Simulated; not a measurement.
## In_C in C (Fd-3m): charge-transition levels and formation energies

Wanted: the transition levels of a substitutional impurity in C (Fd-3m), from a cell of 128 host atoms with 1 C taken out and 1 In put in.

Program: an electronic-structure code. Level of theory: place-levels on PBEsol runs: charge-transition levels and formation energies with image-charge correction and potential alignment at the atomic sites; PAW set soft_1. Results are calculated unless marked as measured.

**What experiment says.**

For C, diamond (bulk crystal), “Enhanced Electron Emission Performance and Air‐Surface Stability in ScO‐Terminated Diamond for Thermionic Energy Converters” (2024, pmc:11600692) quotes earlier work: band gap (experimental band gap used as input) 5.47 eV [Literature experimental gap used as input, no source or temperature given; indirect gap …].

**1. The structure**

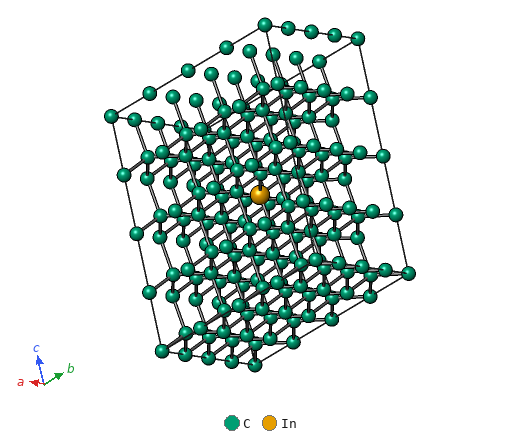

The cell as given, slightly off an axis (carbon teal, indium orange). Bonds to atoms that aren't drawn are left out. Some periodic images of atoms are drawn too.

The cell holds 128 atoms: 127 C and 1 In. Cell: a = 10.052 Å, b = 10.052 Å, c = 10.052 Å, α = 60.0°, β = 60.0°, γ = 60.0°. It derives from C (space group Fd-3m). Nearest the centre at fractional (0.500, 0.500, 0.500): In85 at 0.00 Å, C86 at 1.54 Å, C54 at 1.54 Å, C78 at 1.54 Å, C84 at 1.54 Å, C53 at 2.51 Å, C55 at 2.51 Å, C83 at 2.51 Å.

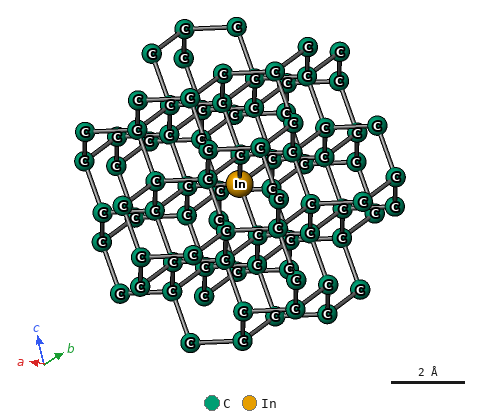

The atoms within 5 Å of the centre.

Known beforehand: the electronic dielectric constant, 5.87, and the static one, 5.87, from a response run on this crystal (DFPT, PBEsol) at that run's own cell.

The cell's shortest repeat is 10.1 Å.

**2. What was run first**

A transition level is the Fermi level at which two charge states cost the same, so each charge needs its own total energy, at its own relaxed structure.

Each atom starts 0.05 Å or so off its site in a random direction: a symmetric start keeps its symmetry, and would miss off-centre moves and Jahn–Teller distortions. Forces are taken at one point at (¼, ¼, ¼). The cell holds 1 electron more than the neutral one, with a uniform background that keeps it neutral on the whole.

The sampling was tested on the host first: at the k-points planned (1x1x1 shifted 0.25 0.25 0.25) its energy lies 0.034 eV an atom from the dense-mesh value, so the final energies take a denser sampling.

One state's input; the others differ in charge, spin, start and seed, and in occupations where the table says so.

File qm1.relax/input.yaml:

```yaml
crystal:
  lattice:
    - [0.0, 7.10752372, 7.10752372]
    - [7.10752372, 0.0, 7.10752372]
    - [7.10752372, 7.10752372, 0.0]
  atoms:
    - { symbol: C, position: [0.0, 0.0, 0.0] }
    - { symbol: C, position: [0.0625, 0.0625, 0.0625] }
[... 50 atom lines left out ...]
    - { symbol: C, position: [0.25, 0.5, 0.5] }
    - { symbol: C, position: [0.3125, 0.5625, 0.5625] }
    - { symbol: C, position: [0.25, 0.5, 0.75] }
    - { symbol: C, position: [0.3125, 0.5625, 0.8125] }
[... 4 atom lines left out ...]
    - { symbol: C, position: [0.25, 0.75, 0.5] }
[... 15 atom lines left out ...]
    - { symbol: C, position: [0.5, 0.25, 0.5] }
    - { symbol: C, position: [0.5625, 0.3125, 0.5625] }
    - { symbol: C, position: [0.5, 0.25, 0.75] }
    - { symbol: C, position: [0.5625, 0.3125, 0.8125] }
[... 2 atom lines left out ...]
    - { symbol: C, position: [0.5, 0.5, 0.25] }
    - { symbol: C, position: [0.5625, 0.5625, 0.3125] }
    - { symbol: In, position: [0.5, 0.5, 0.5] }
    - { symbol: C, position: [0.5625, 0.5625, 0.5625] }
    - { symbol: C, position: [0.5, 0.5, 0.75] }
[... 3 atom lines left out ...]
    - { symbol: C, position: [0.5, 0.75, 0.25] }
    - { symbol: C, position: [0.5625, 0.8125, 0.3125] }
    - { symbol: C, position: [0.5, 0.75, 0.5] }
[... 15 atom lines left out ...]
    - { symbol: C, position: [0.75, 0.25, 0.5] }
[... 5 atom lines left out ...]
    - { symbol: C, position: [0.75, 0.5, 0.25] }
[... 1 atom line left out ...]
    - { symbol: C, position: [0.75, 0.5, 0.5] }
[... 10 atom lines left out ...]
    - { symbol: C, position: [0.8125, 0.8125, 0.8125] }
  host:
    repeats: [4, 4, 4]
    atoms:
      - { symbol: C, position: [0.0, 0.0, 0.0] }
      - { symbol: C, position: [0.25, 0.25, 0.25] }
total_charge: -1
basis:
  ecutwfc: 420
  xc_grid: 2
hamiltonian:
  xc: pbesol
  pseudopotentials: { kind: paw, paw: { folder: soft_1 }, xc_functional: pbe }
kpoints:
  mp_grid: { grid: [1, 1, 1], shift: [0.25, 0.25, 0.25] }
scf:
  occupations: { method: fixed }
  max_iter: 80
output:
  forces: true
  charged_corrections:
    epsilon: 5.87
    static_epsilon: 5.87
    defect_position: [0.5, 0.5, 0.5]
relax:
  f_tol: 0.02
  max_steps: 80
  random_displacement: { amplitude: 0.05, seed: 8488 }
checkpoint:
  write: "../qm1.relax.run"
  compress: false
  write_wavefunctions: true
  write_every: 100000
```

Launch:

```console
dft run input.yaml --threads 4 --pin off --max-ram 7536MiB --backend cpu --events-out ev --progress --plain --runs-dir out
```

Defect states can disperse in a cell of this size, so the energy is taken again at a 2×2×2 shifted mesh, on the relaxed structure.

The run of this state that the levels use, under PBEsol:

File qm1.point/input.yaml:

```yaml
crystal:
  checkpoint: "../qm1.relax.run"
  host: checkpoint
total_charge: -1
basis:
  ecutwfc: 420
  xc_grid: 2
hamiltonian:
  xc: pbesol
  pseudopotentials: { kind: paw, paw: { folder: soft_1 }, xc_functional: pbe }
kpoints:
  mp_grid: { grid: [2, 2, 2], shift: [0.5, 0.5, 0.5] }
scf:
  occupations: { method: fermi_dirac, width: 0.01 }
  max_iter: 80
output:
  forces: true
  eigenvalues: true
  charged_corrections:
    epsilon: 5.87
    static_epsilon: 5.87
    defect_position: [0.5, 0.5, 0.5]
  eigenstates: { localisation: true }
  populations: true
  band_densities: [{ bands: [v1, v1] }, { bands: [c1, c1] }]
  write_density: true
  write_potential: true
  volumetric_format: npy
  elf: true
checkpoint:
  read: "../qm1.relax.run"
  write: "../qm1.point.run"
  compress: false
  write_wavefunctions: false
  write_every: 100000
```

Relaxations under PBEsol at one point at (¼, ¼, ¼); times on 4 threads of Arm Neoverse V1, shared host:

```tsv
charge	moment (μB)	occupations	outcome	steps	largest displacement against the far atoms (Å)	time
−1	0	fixed	converged	6	0.35	89 s
0	1	fixed	converged	11	0.36	6.8 min
+1	0	fixed	converged	8	0.38	2.5 min
+1	2	fixed	converged	9	0.37	4.8 min
```

Single points under PBEsol at a 2×2×2 shifted mesh; times on 4 threads of Arm Neoverse V1, shared host:

```tsv
charge	moment (μB)	occupations	outcome	time
−1	0	fermi-dirac	converged	2 min
0	1	fermi-dirac	converged	4.8 min
+1	0	fermi-dirac	converged	2.1 min
+1	2	fermi-dirac	converged	5.3 min
```

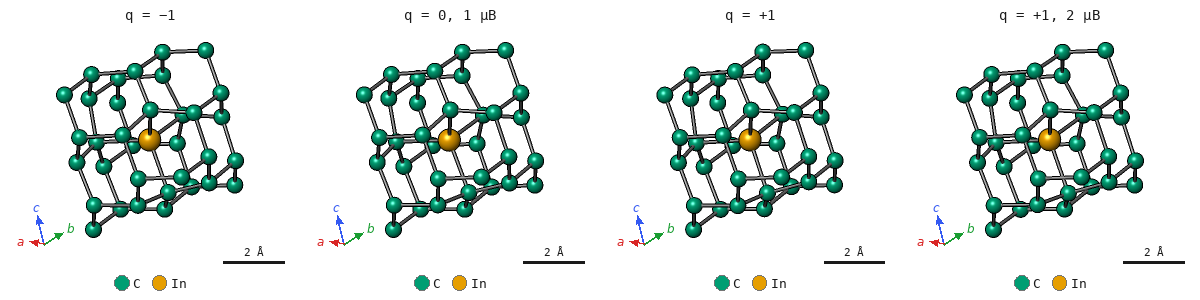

The structures near the centre after relaxation with PBEsol, by charge.

Distances (Å) from In85 to the nearest atoms after relaxation with PBEsol:

```tsv
charge	moment (μB)	1.	2.	3.	4.	5.	6.
−1	0	C 1.89	C 1.89	C 1.89	C 1.89	C 2.57	C 2.57
0	1	C 1.88	C 1.89	C 1.89	C 1.92	C 2.55	C 2.55
+1	0	C 1.89	C 1.90	C 1.90	C 1.93	C 2.55	C 2.55
+1	2	C 1.87	C 1.92	C 1.92	C 1.92	C 2.56	C 2.56
```

**3. Placing the levels, PBEsol**

A charged cell interacts with its images and the background, and its potential has another zero than the host's. place-levels removes the first by a point-charge model, screened by the static dielectric constant since the ions have relaxed around the charge, and the second by comparing potentials at atoms far from the defect.

The host is a run of the defect-free crystal in the same cutoffs, grids and k-points, so that basis and sampling errors cancel in part in the differences. The host is run in a cell of 2 atoms on a matching mesh. Its band edges are searched through the zone by a band path, so the gap is smaller than, or equal to, that on the mesh. Chemical potentials are energies per atom of C (diamond) and In (body-centred tetragonal), run with the same functional and cutoff. Carbon is taken as diamond, which semilocal functionals can put about 0.1 eV an atom over graphite.

File levels.point.yaml:

```yaml
host:
  run: host.point.run
states: [qm1.point.run, q0_M1.point.run, qp1.point.run, qp1_M2.point.run]
geometry_from:
  qm1.point.run: qm1.relax.run
  q0_M1.point.run: q0_M1.relax.run
  qp1.point.run: qp1.relax.run
  qp1_M2.point.run: qp1_M2.relax.run
  host.point.run: host.relax.run
chemical_potentials:
  C:
    energy: -246.668769
    dataset: "<sha256 of the dataset>"
  In:
    energy: -5525.471333
    dataset: <sha256 of the dataset>
epsilon: 5.87
static_epsilon: 5.87
vertical:
  - { from: qm1.point.run, to: qm1.point_neutral.run }
  - { from: qp1.point.run, to: qp1.point_neutral.run }
  - { from: qp1_M2.point.run, to: qp1_M2.point_neutral.run }
```

Launch:

```console
dft place-levels levels.point.yaml -- --threads 4 --pin off --max-ram 7536MiB
```

Numbers of over 12 decimals in the logs are rounded to 6 here.

The log of the run:

```text
[... repeated set-up lines and file paths are left out, and long positions are rounded to six places ...]
(+1/0) 0.359 eV above the valence edge, 3.661 eV under the conduction edge
(0/-1) 1.403 eV above the valence edge, 2.617 eV under the conduction edge
formation energy of charge +1: +14.731 eV with the Fermi level at the valence edge
formation energy of charge 0: +15.089 eV with the Fermi level at the valence edge
formation energy of charge -1: +16.493 eV with the Fermi level at the valence edge
vertical -1 to 0: no energy, since no alignment is typed
  the change from vertical[0].from (qm1.point.run) to vertical[0].to (qm1.point_neutral.run): by its potential at epsilon 5.87 it stands at 0.521 0.521 0.522, with an rms radius of about 2.3 Å (1.4 1.4 1.4 Å across the planes of the cell's vectors); [...]
vertical +1 to 0: no energy, since no alignment is typed
  the change from vertical[1].from (qp1.point.run) to vertical[1].to (qp1.point_neutral.run): by its potential at epsilon 5.87 it stands at 0.536 0.528 0.535, with an rms radius of about 2.6 Å (1.5 1.6 1.5 Å across the planes of the cell's vectors); [...]
vertical +1 to 0: no energy, since no alignment is typed
  the change from vertical[2].from (qp1_M2.point.run) to vertical[2].to (qp1_M2.point_neutral.run): by its potential at epsilon 5.87 it stands at 0.539 0.540 0.540, with an rms radius of about 2.2 Å (1.2 1.2 1.2 Å across the planes of the cell's vectors); [...]
  edges by pbesol, gap 4.020 eV; the host is sampled to repeats of 20.10 Å
  the defect's cells are sampled to repeats of 20.10 Å, like sampling
  charge +1: -36851.2077 eV with its correction of +0.657 eV, at epsilon 5.87, aligned at sites: +0.2617 eV, mean over 41 atomic sites at or beyond 5.03 Å from the defect at [0.5000, 0.5000, 0.5000], with +0.000000 for the charge's moments and without [...]
  charge 0: +0.000 eV for its dipole among its images, +0.000 omitted
  charge -1: -36822.3782 eV with its correction of +0.033 eV, at epsilon 5.87, aligned at sites: +0.3631 eV, mean over 41 atomic sites at or beyond 5.03 Å from the defect at [0.5000, 0.5000, 0.5000], with +0.000000 for the charge's moments and without [...]
  charge +1: states[2] (qp1.point.run) stands 0.045 eV higher, with a moment of 0.00 μB against 2.00
  states[2] (qp1.point.run): levels filled in part (TS 0.005 eV): its energy is of no whole electron's
  of states[3] (qp1_M2.point.run): its moments are held at its close (magnetization.spin_locking), by a field of 0.011 eV a Bohr magneton, and its energy and levels are of the state that this holds: a run that lets them go can end lower
  of states[1] (q0_M1.point.run): its alignment with the host at atomic sites is doubtful: the mean over the far sites moves by +0.0535 eV from their farther parts to their nearer, more than 0.05 eV. [...]
  of states[0] (qm1.point.run): its alignment with the host at atomic sites is doubtful: the mean over the far sites moves by +0.0705 eV from their farther parts to their nearer, more than 0.05 eV. [...]
  of states[2] (qp1.point.run): it parts from the run at its places by a charge that spreads by about 1.6 Å along one vector (1.4 Å or more is wide), by its potential at epsilon 5.87, taken for that of held ions (one typed too small widens it), where the cell [...]
  vertical[0].to (qm1.point_neutral.run): levels filled in part (TS 0.010 eV): its energy is of no whole electron's
  vertical[1].from (qp1.point.run): levels filled in part (TS 0.005 eV): its energy is of no whole electron's
  of vertical[1].from (qp1.point.run): it parts from the run at its places by a charge that spreads by about 1.6 Å along one vector (1.4 Å or more is wide), by its potential at epsilon 5.87, taken for that of held ions (one typed too small widens it), where [...]
  of vertical[1].to (qp1.point_neutral.run): its moments are held at its close (magnetization.spin_locking), by a field of 0.014 eV a Bohr magneton, and its energy and levels are of the state that this holds: a run that lets them go can end lower
  of vertical[2].from (qp1_M2.point.run): its moments are held at its close (magnetization.spin_locking), by a field of 0.011 eV a Bohr magneton, and its energy and levels are of the state that this holds: a run that lets them go can end lower
  vertical[2].to (qp1_M2.point_neutral.run): levels filled in part (TS 0.005 eV): its energy is of no whole electron's
  of vertical[2].to (qp1_M2.point_neutral.run): it set out from the moments of a save, which an earlier run chose (saved_moments_taken)
```

It took 0.71 s on 4 threads of Arm Neoverse V1, shared host.

Levels between the charges placed, in eV above the valence top:

```tsv
	gap (eV)	(+1/0)	(0/−1)
PBEsol	4.02	0.36	1.40
```

Corrections by state:

```tsv
charge	moment (μB)	image terms and alignment (eV)	band filling (eV)	ε used	over the lowest of its charge, as the program ranks them, band filling apart (eV)
+1	2.0	0.657	-	5.87	0.000
0	1.0	0.000	-	-	0.000
−1	0.0	0.033	-	5.87	0.000
+1	0.0	0.646	-	5.87	0.045
```

The charged structures listed were also run neutral, and place-levels reads from each pair, by the potential or the spins, how wide the charge is by which they differ; that can be the carrier of either run.

```tsv
charge	rms radius (Å)	spread where it is widest against the cell (Å)	wide from (Å)	reading
+1	2.2	1.25	1.42	narrow
−1	2.3	1.35	1.42	narrow
```

The neutral runs of these pairs need not share the spin of the lowest neutral state, and very wide values only mean spread over the cell.

From the program's caveats on the states, each cut to its opening words:

- charge +1 (2 μB): its moments are held at its close (magnetization.spin_locking), by a field of 0.011 eV a Bohr magneton, and its energy and levels are of the state that this [...]
- charge 0 (1 μB): its alignment with the host at atomic sites is doubtful: the mean over the far sites moves by +0.0535 eV from their farther parts to their nearer, more than [...]
- charge −1: its alignment with the host at atomic sites is doubtful: the mean over the far sites moves by +0.0705 eV from their farther parts to their nearer, more than [...]
- charge +1: it parts from the run at its places by a charge that spreads by about 1.6 Å along one vector (1.4 Å or more is wide), by its potential at epsilon 5.87, taken [...]

Chemical potentials of the elements' reference phases, run alike. Formation energies (elemental references), with the Fermi level at the valence top and at the conduction bottom (gap 4.02 eV):

```tsv
charge	at valence top (eV)	at conduction bottom (eV)	correction included (eV)
+1	14.73	18.75	0.66
0	15.09	15.09	0.00
−1	16.49	12.47	0.03
```

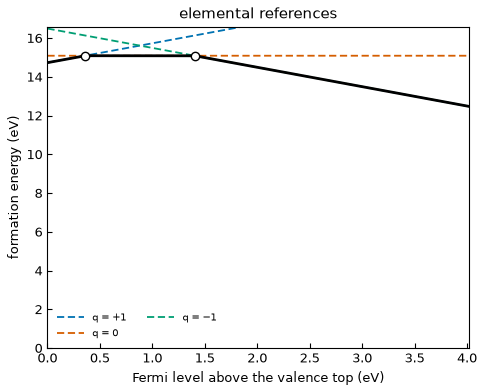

Formation energy against Fermi level; the thick line follows the lowest charge state and circles mark the transition levels.

**4. Effect of the sampling**

The relaxations' own energies give the levels at their sampling, for comparison.

File levels.relax_mesh.yaml:

```yaml
host:
  run: host.relax.run
states: [qm1.relax.run, q0_M1.relax.run, qp1.relax.run, qp1_M2.relax.run]
chemical_potentials:
  C:
    energy: -246.668769
    dataset: "<sha256 of the dataset>"
  In:
    energy: -5525.471333
    dataset: <sha256 of the dataset>
```

Launch:

```console
dft place-levels levels.relax_mesh.yaml -- --threads 4 --pin off --max-ram 7536MiB
```

The log of the run:

```text
(+1/0) 0.592 eV above the valence edge, 3.418 eV under the conduction edge
(0/-1) 1.501 eV above the valence edge, 2.509 eV under the conduction edge
formation energy of charge +1: +14.360 eV with the Fermi level at the valence edge
formation energy of charge 0: +14.952 eV with the Fermi level at the valence edge
formation energy of charge -1: +16.453 eV with the Fermi level at the valence edge
  edges by pbesol, gap 4.011 eV; the host is sampled to repeats of 10.05 Å
[... the lines on each state left out ...]
```

Wall time 0.21 s (4 threads).

Levels between neighbouring charges, in eV above the valence top:

```tsv
	gap (eV)	(+1/0)	(0/−1)
one point at (¼, ¼, ¼)	4.01	0.59	1.50
a 2×2×2 shifted mesh	4.02	0.36	1.40
```

Going from one point at (¼, ¼, ¼) to a 2×2×2 shifted mesh moves the levels that carry no band-filling term by up to 0.23 eV and formation energies against the elements by up to 0.37 eV.

**5. Results**

```
gap of the host                                                             : 4.02 eV (PBEsol)
level (plus 1/0)                                                            : 0.36 eV above the valence top
level (0/minus 1)                                                           : 1.40 eV above the valence top
lowest of the charges placed, just above the valence top (0.02 eV)          : +1
lowest of the charges placed, just below the conduction bottom (0.02 eV)    : −1
lowest formation energy at mid-gap of the charges run, elemental references : 14.48 eV
```

Of the charges placed (−1, 0 and +1), the lowest changes at 0.36 eV (+1/0) and 1.40 eV (0/−1) above the valence top, in a gap of 4.02 eV. (+1/0) lies nearer to a band edge than the share of the finite-size correction in it (0.66 eV), and that correction holds for a localised charge alone. Charges above +1 and below −1 were not placed, so these runs say nothing of levels that involve them. States placed: +1 at 2 μB and 0 μB; 0 at 1 μB; −1 at 0 μB. Other spin states or structures, where not listed, weren't placed. In is taken at its element; compounds, which aren't counted here, bound the chemical potentials and would shift these formation energies. Going from one point at (¼, ¼, ¼) to a 2×2×2 shifted mesh moves the levels that carry no band-filling term by up to 0.23 eV and formation energies against the elements by up to 0.37 eV. The program doubts the alignment of potentials for at least one state, a sign that the cell is small. Keep in mind: PBEsol makes the gap too small and tends to spread out bound carriers; spin–orbit coupling, which can matter with heavy atoms, is left out; force components of up to 0.70 eV/Å remain in a run at the final settings.

Comparison with the measured values:

```
                             quantity  measured           PBEsol
band gap (least gap of the host) (eV)      5.47  4.02 (-1.45 eV)
```

Measured values from pmc:11600692 (2024).

**Verdict.** The band gap is off by -1.45 eV: a clear miss. Local and semilocal functionals usually give gaps below the measured ones. Zero-point and thermal motion shift the measured gap.

[Logs are printed without paths, hosts, clocks, repeated set-up lines and the standing remarks that a program may print on its own settings, such as how far it seeks lower states.]

[Hosts, paths, dates, database ids (printed as entryN), source tags and the programs' standing remarks are cut or masked in the printed files.]

[Where a table of states has a column of steps, it counts the stored structures, which are thinned; the runs took as many ionic steps or more.]

[A defect's name tells the site on which it was built; relaxed atoms can leave that site.]

[For some hosts the program warned that the k-mesh of the response run may be too coarse for force constants and the static dielectric constant; such warnings are not shown here.]
